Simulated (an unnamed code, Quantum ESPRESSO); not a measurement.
# CsI (Fm-3m): Raman and infrared activity, part 3 of 3

Wanted: vibrational spectra of CsI (Fm-3m) from linear and non-linear response.

Quantum ESPRESSO 8.0 development, patched; DFT LDA, scalar-relativistic, plane waves, PseudoDojo norm-conserving pseudopotentials.

So far, mean static dielectric tensor (ions relaxed, fixed cell): step 6 (modes with the sum rule) 5.15. The relaxed cell has a = 7.455 Å (conventional setting).

## Step 8: Sum rules set otherwise: a sum rule for molecules or wires on a crystal

This rule also removes rotations, which suits wires and not a crystal; it is tried to see the harm.

dynmat.in reads:

```
&input
   fildyn = 'g.dyn'
   asr = 'one-dim'
   fileig = 'dynmat.eig'
   lperm = .true.
/
```

Command:

```bash
$ dynmat.x -in dynmat.in > dynmat.out
```

The program printed:

```text
[banner, memory and clock lines left out]
Program DYNMAT v.8.0dev

     Reading Dynamical Matrix from file g.dyn
     ...Force constants read
     ...epsilon and Z* read
     ...Raman cross sections read
asr rotation axis in 1D system=    3
     For the rotational sum rules    1 atoms are taken in another cell, next to their neighbours
     Acoustic Sum Rule: || Z*(ASR) - Z*(orig)|| =    1.224925E-02
     Acoustic Sum Rule: ||dyn(ASR) - dyn(orig)||=    3.818642E-06
     Message from routine dynmat:
     WARNING: the charges keep any dipole. Ignore the strengths of the modes set to zero; with q typed a rigid rotation may get a frequency
     A direction for q was not specified:TO-LO splitting will be absent

     Polarizability (A^3 units)
     multiply by 0.592725 for Clausius-Mossotti correction (not under assume_isolated = 'mt')
        16.992852    0.000000    0.000000
         0.000000   16.992852   -0.000000
         0.000000   -0.000000   16.992852

     IR activities are in (D/A)^2/amu units

# mode   [cm-1]    [THz]      IR
    1     -0.00   -0.0000    0.0000
    2     -0.00   -0.0000    0.0000
    3     -0.00   -0.0000    0.0000
    4     71.63    2.1476    0.5208
    5     71.63    2.1476    0.5208
    6     71.63    2.1476    0.5208

Electronic dielectric permittivity tensor (relative, adimensional)
         3.061367    0.000000    0.000000
         0.000000    3.061367   -0.000000
         0.000000   -0.000000    3.061367

 ... with zone-center polar mode contributions
         5.151100    0.000000    0.000000
         0.000000    5.151100    0.000000
         0.000000    0.000000    5.151100
```

The run ended normally, but on settings that are not sound.

The fault: a sum rule for molecules or wires on a crystal; here no optical mode moves by more than 0.1 cm⁻¹.

Zone-centre frequencies as printed; negative means imaginary. Modes:

```
mode  frequency (cm⁻¹)
   1                 0
   2                 0
   3                 0
   4             71.63
   5             71.63
   6             71.63
```

## Step 9: Modes along a direction of q (1 0 0)

A longitudinal polar mode sets up a macroscopic field that stiffens it; the term hangs on the direction from which q goes to zero.

dynmat.in reads:

```
&input
   fildyn = 'g.dyn'
   asr = 'simple'
   fileig = 'dynmat.eig'
   q(1) = 1.0
   q(2) = 0.0
   q(3) = 0.0
/
```

Command:

```bash
$ dynmat.x -in dynmat.in > dynmat.out
```

The program printed:

```text
[banner, memory and clock lines left out]
Program DYNMAT v.8.0dev

     Reading Dynamical Matrix from file g.dyn
     ...Force constants read
     ...epsilon and Z* read
     ...Raman cross sections read

     Polarizability (A^3 units)
     multiply by 0.592725 for Clausius-Mossotti correction (not under assume_isolated = 'mt')
        16.992852    0.000000    0.000000
         0.000000   16.992852   -0.000000
         0.000000   -0.000000   16.992852

     IR activities are in (D/A)^2/amu units

# mode   [cm-1]    [THz]      IR
    1     -0.00   -0.0000    0.0000
    2     -0.00   -0.0000    0.0000
    3     -0.00   -0.0000    0.0000
    4     71.63    2.1475    0.5208
    5     71.63    2.1475    0.5208
    6     92.92    2.7857    0.5208
```

This step gave:

```yaml
highest_mode_moved_by_the_lo_to_term: 92.92 cm⁻¹
```

Zone-centre frequencies as printed; negative means imaginary. Modes:

```
mode  frequency (cm⁻¹)
   1                 0
   2                 0
   3                 0
   4             71.63
   5             71.63
   6             92.92
```

The field moves one mode, from 72 to 93 cm⁻¹; the others stay.

## Step 10: Cross-check with the unnamed code

The same cell goes through another code at the same cutoff. The files are of one family, but the unnamed code's library holds files of its own making for some heavy elements, so those for I may differ. Its k mesh is centred on Γ.

This step: DFT LDA, scalar-relativistic, plane waves, norm-conserving pseudopotentials of its library (PseudoDojo's, some remade) (unnamed code).

input.yaml reads:

```yaml
crystal:
  lattice:
    - [-3.7276081774, 0.0, 3.7276081774]
    - [0.0, 3.7276081774, 3.7276081774]
    - [-3.7276081774, 3.7276081774, 0.0]
  atoms:
    - { symbol: Cs, position: [0.0, 0.0, 0.0] }
    - { symbol: I, position: [0.5, 0.5, 0.5] }
kpoints:
  mp_grid: { grid: [4, 4, 4] }
hamiltonian:
  xc: lda
  pseudopotentials: { kind: nc, accuracy: standard }
scf:
  occupations: { method: fixed }
output:
  eigenvalues: true
basis:
  ecutwfc: 952.399
phonons:
  method: dfpt
  dielectric: true
  rigid_motions: translations
  raman: true
```

Command:

```bash
$ dft run input.yaml --threads 2 --pin off --max-ram 4096MiB --backend cpu --events-out ev --progress --plain --runs-dir out
```

The program printed:

```text
Engine: dft, x86_64-unknown-linux-gnu
Pseudopotentials: kind: nc
Pseudopotential: Cs, nc, valence charge 9, recommended cutoff 653.07327 eV (normal), Cs.nc.paw (PseudoDojo's, or run here from an input of PseudoDojo's; its table is named by hamiltonian.pseudopotentials.accuracy)
Pseudopotential: I, nc, valence charge 7, recommended cutoff 952.398519 eV (normal), I.nc.paw (PseudoDojo's, or run here from an input of PseudoDojo's; its table is named by hamiltonian.pseudopotentials.accuracy)
Functional definition: SPW92
  exchange = slater_x
  correlation = pw_c
Crystal: 2 atoms, lattice volume = 103.591 Å³
Basis set: ecut = 952.399 eV, 6855 PW (Γ), exchange–correlation on 108×108×108 points (8 copies of the dense FFT grid, shifted against one another)
Bands: 12, of which v1, the nominal top of the filled ones, is band 8 counted from 1 (7 counted from 0)
Symmetry: 48 space group operations
k-points: 13 of 64 (irreducible under 8 space group operations, time reversal used)
Non-local potential: Cs, projectors of the file, l = 0: 2, l = 1: 2, l = 2: 2, l = 3: 2
Non-local potential: I, projectors of the file, l = 0: 2, l = 1: 2, l = 2: 2, l = 3: 2
Initial density: superposition of atomic densities (chi_scale 0.1, normalization cell, long waves kept (reshape's long-wave potential 0.00 eV rms))
Initial wavefunctions: pseudopotential atomic-orbital guess
Functional: x = slater, c = lda
SCF iter   1: F=—  HF=-995.434395 eV  |F-HF|=—  |Δ(HF+E_count)|=         —  Δρ=1.77e-2  dr2=8.35e-1  ethr=3.10e-3  ⟨swp⟩=6.1  Hψ=936  notcnv=0  defer=13
preconditioner: auto → none  [insulator: Δε(μ)=3.208 eV  Ē_g=10.702 eV  n_scr=14 (ndim 8)  ℏωp=13.7 eV  f_vac=0.000  ε∞_Penn≈2.6]
SCF iter   2: F=—  HF=-995.070187 eV  |F-HF|=—  |Δ(HF+E_count)|=   3.64e-1  Δρ=4.00e-3  dr2=3.71e-2  ethr=3.10e-3  ⟨swp⟩=3.2  Hψ=406  notcnv=0  defer=22
SCF iter   3: F=—  HF=-995.064120 eV  |F-HF|=—  |Δ(HF+E_count)|=   6.07e-3  Δρ=1.78e-3  dr2=5.17e-3  ethr=2.32e-4  ⟨swp⟩=2.2  Hψ=347  notcnv=0  defer=24
SCF iter   4: F=—  HF=-995.064504 eV  |F-HF|=—  |Δ(HF+E_count)|=   3.84e-4  Δρ=3.20e-4  dr2=1.57e-4  ethr=3.23e-5  ⟨swp⟩=2.3  Hψ=193  notcnv=0  defer=24
SCF iter   5: F=—  HF=-995.064575 eV  |F-HF|=—  |Δ(HF+E_count)|=   7.12e-5  Δρ=4.53e-5  dr2=2.19e-6  ethr=9.83e-7  ⟨swp⟩=2.8  Hψ=276  notcnv=0  defer=24
SCF iter   6: F=—  HF=-995.064577 eV  |F-HF|=—  |Δ(HF+E_count)|=   1.46e-6  Δρ=2.52e-5  dr2=1.05e-6  ethr=1.37e-8  ⟨swp⟩=2.3  Hψ=272  notcnv=0  defer=20
SCF iter   7: F=—  HF=-995.064557 eV  |F-HF|=—  |Δ(HF+E_count)|=   1.96e-5  Δρ=9.00e-6  dr2=1.27e-7  ethr=6.59e-9  ⟨swp⟩=2.2  Hψ=238  notcnv=0  defer=18
SCF iter   8: F=—  HF=-995.064557 eV  |F-HF|=—  |Δ(HF+E_count)|=   4.85e-8  Δρ=1.53e-6  dr2=3.53e-9  ethr=7.94e-10  ⟨swp⟩=2.6  Hψ=243  notcnv=0  defer=18
SCF iter   9: F=-995.064557 eV  HF=-995.064557 eV  |F-HF|=1.11e-11  |Δ(HF+E_count)|=   1.12e-9  Δρ=1.26e-7  dr2=1.77e-11  ethr=1.00e-12  ⟨swp⟩=11.9  Hψ=1573  notcnv=0
SCF 1 converged in 9 iterations: F = -995.064557 eV  dr2 = 1.77e-11
NSCF: frozen V_eff on 2 k-points
DFPT response loops at Γ: preconditioner auto → none (the input reference at scf.mixing.eps_inf says where Resta's filter doesn't serve); β = 0.50; Broyden in place of MSR1
── the response to a field inside a basis, on 6×6×6 k-points: an SCF that follows is theirs, and a resumed run solves both again ──
Bands: 9, of which v1, the nominal top of the filled ones, is band 8 counted from 1 (7 counted from 0)
k-points: 28 of 216 (irreducible under 12 space group operations)
Initial density: handed on by an earlier stage of this run
Initial wavefunctions: pseudopotential atomic-orbital guess (no wavefunctions were taken with the density)
Eigensolver: Dense (28 Hₖ)
SCF iter   1: F=—  HF=-995.063368 eV  |F-HF|=—  |Δ(HF+E_count)|=         —  Δρ=4.98e-5  dr2=6.62e-7  ethr=1.00e-1
preconditioner: auto → none  [insulator: Δε(μ)=4.042 eV  Ē_g=9.526 eV  n_scr=14 (ndim 8)  ℏωp=13.7 eV  f_vac=0.042  ε∞_Penn≈3.1]
SCF iter   2: F=—  HF=-995.063369 eV  |F-HF|=—  |Δ(HF+E_count)|=   2.49e-7  Δρ=2.43e-5  dr2=7.51e-8  ethr=4.14e-9
SCF iter   3: F=—  HF=-995.063369 eV  |F-HF|=—  |Δ(HF+E_count)|=   1.15e-7  Δρ=8.68e-6  dr2=1.05e-8  ethr=4.69e-10
SCF iter   4: F=-995.063369 eV  HF=-995.063369 eV  |F-HF|=1.60e-11  |Δ(HF+E_count)|=   1.75e-8  Δρ=2.04e-7  dr2=1.41e-11  ethr=6.57e-11
SCF 1 converged in 4 iterations: F = -995.063369 eV  dr2 = 1.41e-11
DFPT response loops at Γ: mixed as the last ones told, above
DFPT response loops at Γ: mixed as the last ones told, above
WARN: field response: ε∞ stands inside a basis, on 6×6×6 points; the force constants stand on the 4×4×4 k-mesh, whose period is 13.70 times the interband length at k = (0.0000, 0.0000, 0.0000), direct gap 3.830 eV, under 14: take them and everything formed from them as unconverged, and compare with a denser kpoints.mp_grid
SCF converged after 9 iterations
Free energy (F): -995.064557 eV
Harris-Foulkes:  -995.064557 eV  (|F-HF|=1.11e-11)
Internal energy: -995.064557 eV  (E = F + TS)
E sigma→0 (E₀):  -995.064557 eV
Fermi energy:    1.785754 eV
--- Per-component energies (eV) ---
  E_band       = -73.465214
  E_kinetic    = 227.639726
  E_local      = -498.483529  (includes V_loc(G=0)·N_el)
  E_nonlocal   = 147.515813
  E_hartree    = 132.407687
  E_xc         = -295.927842
  E_vxc        = -214.952570  (∫ρ·V_xc dr)
  E_ewald      = -708.216413
  E_smearing   = -0.000000  (= −TS)
  E_closure    = -0.000000  (closes the sum)
  Σ components = -995.064557   (vs F -995.064557, Δ=0.00e0)
--- Band table (eV; the first three rows and the last of 13) ---
  k-point 0: bands = [... 4 lower, -4.7022, 1.7858, 1.7858, 1.7858, 5.6156, 7.2437, 7.2437, 7.2437]
  k-point 1: bands = [... 4 lower, -4.6612, 1.1835, 1.5289, 1.5289, 6.7943, 7.3531, 7.8924, 7.8924]
  k-point 2: bands = [... 4 lower, -4.6204, 0.7365, 1.3045, 1.3045, 7.5957, 8.2079, 9.2776, 9.2776]
  k-point 12: bands = [... 4 lower, -4.8209, 1.5078, 1.7044, 1.7044, 5.8419, 7.8194, 8.8902, 9.4692]
--- Phonons (Γ-DFPT): 2 representative perturbations + reference, on 13 of 64 k-points (Σ response iterations 5) ---
  k mesh reduced under 8 symmetry operations, with k and −k counted as one. Each operation leaves every solved perturbation unchanged. A smaller set is not considered because the run solves the response to a homogeneous field
  ASR residual: 2.124e-4 → 0.000e0 eV/Å²; symmetrization residual: 7.151e-6 eV/Å²
  ASR residual per site (eV/Å²): 2.12e-4 2.95e-6
  Γ frequencies (cm⁻¹): 0.00 0.00 0.00 71.53 71.53 71.53
  ε∞ (high-frequency dielectric tensor):
        3.045733     0.000000    -0.000000
        0.000000     3.045733     0.000000
       -0.000000     0.000000     3.045733
  ε⁰ (static dielectric tensor: ions relaxed, cell fixed):
        5.125051     0.000000    -0.000000
        0.000000     5.125051     0.000000
       -0.000000     0.000000     5.125051
  ε⁰ − ε∞ (ionic part):
        2.079319     0.000000    -0.000000
        0.000000     2.079319     0.000000
       -0.000000     0.000000     2.079319
  softest optical mode at Γ: 71.53 cm⁻¹; the repairs (sum rule, projections) moved no ω² at Γ by more than (0.73 cm⁻¹)²
  Born effective charges Z* (e; rows j = field, columns β = displacement):
    site 0:
         1.20588    0.00000    0.00000
         0.00000    1.20588    0.00000
        -0.00000   -0.00000    1.20588
    site 1:
        -1.20588   -0.00000   -0.00000
        -0.00000   -1.20588   -0.00000
         0.00000    0.00000   -1.20588
  Z* charge neutrality: 4.379e-4 e pre-enforcement
  solved inside a basis spanned on kpoints, on 6×6×6 k-points: ε∞ is read to err by 6.3e-3, Z* by 9.8e-3 e (field_mesh: kpoints solves on kpoints); Z* is corrected for what the basis lacks
  Raman tensors (in the event stream and the table raman_tensors.tsv): an entry may err by 1.5e-3 Å², one of the second-order susceptibility by 3.7e-20 pm/V (basis, points and sum rule); their sum over the sites missed zero by 5.534e-20 Å² ahead of its enforcement
  optical modes at Γ without the LO–TO term, one row a degenerate level:
      ω (cm⁻¹)  modes    IR ((D/Å)²/amu)  static Raman (Å⁴/amu)  depolarisation
         71.53      3             1.5503                 0.0000               —
  optical modes at Γ + LO–TO along q̂ = [1.0000, 0.0000, 0.0000]:
      ω (cm⁻¹)  modes    IR ((D/Å)²/amu)  static Raman (Å⁴/amu)  depolarisation
         71.53      2             1.0336                 0.0000               —
         92.79      1             0.5168                 0.0000               —
  optical modes at Γ + LO–TO along q̂ = [0.0000, 1.0000, 0.0000]:
      ω (cm⁻¹)  modes    IR ((D/Å)²/amu)  static Raman (Å⁴/amu)  depolarisation
         71.53      2             1.0336                 0.0000               —
         92.79      1             0.5168                 0.0000               —
  optical modes at Γ + LO–TO along q̂ = [0.0000, 0.0000, 1.0000]:
      ω (cm⁻¹)  modes    IR ((D/Å)²/amu)  static Raman (Å⁴/amu)  depolarisation
         71.53      2             1.0336                 0.0000               —
         92.79      1             0.5168                 0.0000               —
```

Wall time 2.8 min (2 threads); peak memory 1.3 GiB.

This step gave:

| Item | Value |
| --- | --- |
| gap on the k-mesh | 3.830 eV |
| sum-rule residual before enforcement | 2.12e-4 eV/Å² |
| miss of the charge sum rule | 4.38e-4 e |
| estimated error of the dielectric tensor | 0.006318 |
| estimated error of the Born charges | 0.009765 e |
| highest optical zone-centre mode (no LO-TO term) | 71.53 cm⁻¹ |
| lowest optical zone-centre mode | 71.53 cm⁻¹ |
| mean high-frequency dielectric constant | 3.046 |
| largest Born charge in size (third of the trace) | 1.206 e |
| mean static dielectric constant | 5.125 |
| highest mode moved by the LO-TO term | 92.79 cm⁻¹ |

Transverse modes. Infrared lines, with heights relative to the strongest:

```
position (cm⁻¹)  label  IR intensity ((D/Å)²/amu), degenerate modes summed, relative
             72    T1u                                                           100
```

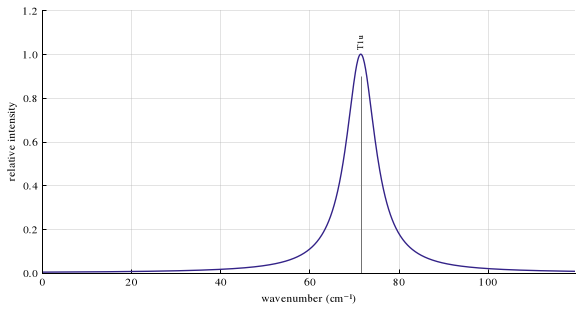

The infrared spectrum, broadened with Lorentzians of width 8 cm⁻¹; bars mark the lines.

The log warns that the force constants on this k mesh are to be taken as unconverged.

## Step 11: Side by side: QE PseudoDojo and the unnamed code, library NC

Worked out from the results:

```
root-mean-square difference : 0.1 cm⁻¹
largest difference          : 0.1 cm⁻¹
```

Frequencies side by side, by row:

```
q (reciprocal lattice)  mode  QE PseudoDojo (cm⁻¹)  unnamed, library NC (cm⁻¹)
                 0 0 0     1                     0                          0
                 0 0 0     2                     0                          0
                 0 0 0     3                     0                          0
                 0 0 0     4                 71.63                      71.53
                 0 0 0     5                 71.63                      71.53
                 0 0 0     6                 71.63                      71.53
```

The two runs side by side. Further quantities:

```
                                                                               quantity  QE PseudoDojo  unnamed, library NC
                                                                                mean ε∞          3.061               3.046
largest Born charge in size (e; the first before, the second after the charge sum rule)          1.216               1.206
                                                       summed IR intensity ((D/Å)²/amu)          1.562                1.55
```

At the zone centre the largest difference (acoustic modes at Γ apart) is 0.1 % of the highest mode.

## Step 12: What came out

```json
{
  "space group after relaxation": "Fm-3m",
  "volume per atom": "51.8 Å³",
  "gap on the k-mesh": "3.83 eV",
  "highest optical zone-centre mode (no LO-TO term)": "71.6 cm⁻¹",
  "highest mode moved by the LO-TO term": "92.9 cm⁻¹",
  "mean high-frequency dielectric constant": "3.06",
  "largest Born charge in size (third of the trace)": "1.22 e",
  "mean static dielectric constant": "5.15",
  "imaginary optical modes at the zone centre (no q mesh in this session)": "none",
  "largest difference from the unnamed code, library NC": "0.1 cm⁻¹"
}
```

No mode is Raman active in this structure; the strongest infrared line lies at 72 cm⁻¹. At the LDA level the optical modes of CsI (Fm-3m) at the zone centre (no LO-TO term) lie at 72 cm⁻¹. Along the directions run, the highest mode that the macroscopic field moves lies at 93 cm⁻¹. Lattice motion raises the mean dielectric constant from 3.061 to 5.151. The Born charge of I is -1.216 e against a formal charge of -1, somewhat above it. The Lyddane-Sachs-Teller relation holds: (ωLO/ωTO)² is 1.68 and ε₀/ε∞ is 1.68. QE PseudoDojo and the unnamed code, library NC agree to 0.10 cm⁻¹ (0.1 % of the highest mode compared) on all solved modes but the acoustic ones at Γ, without the LO-TO term. These are harmonic frequencies at zero temperature: anharmonic shifts and linewidths and thermal expansion are left out. Spin-orbit coupling is left out, which can matter for the heavy elements here. The unnamed code's log warns that force constants on this k mesh are to be taken as unconverged, an error that the frequencies of both programs share. The build is a development version in which the Raman tensors of release 7.5 are mended; dynmat.x leaves out the electro-optic term of LO lines. The structure comes from a database and need not be the phase that is stable at ambient conditions.

[Host names and launcher messages were left out of these logs when they were recorded.]

[Logs are printed without paths, hosts, clocks, repeated set-up lines and the standing remarks that a program may print on its own settings, such as how far it seeks lower states.]

[Hosts, paths, dates, database ids (printed as entryN), source tags and the programs' standing remarks are cut or masked in the printed files.]
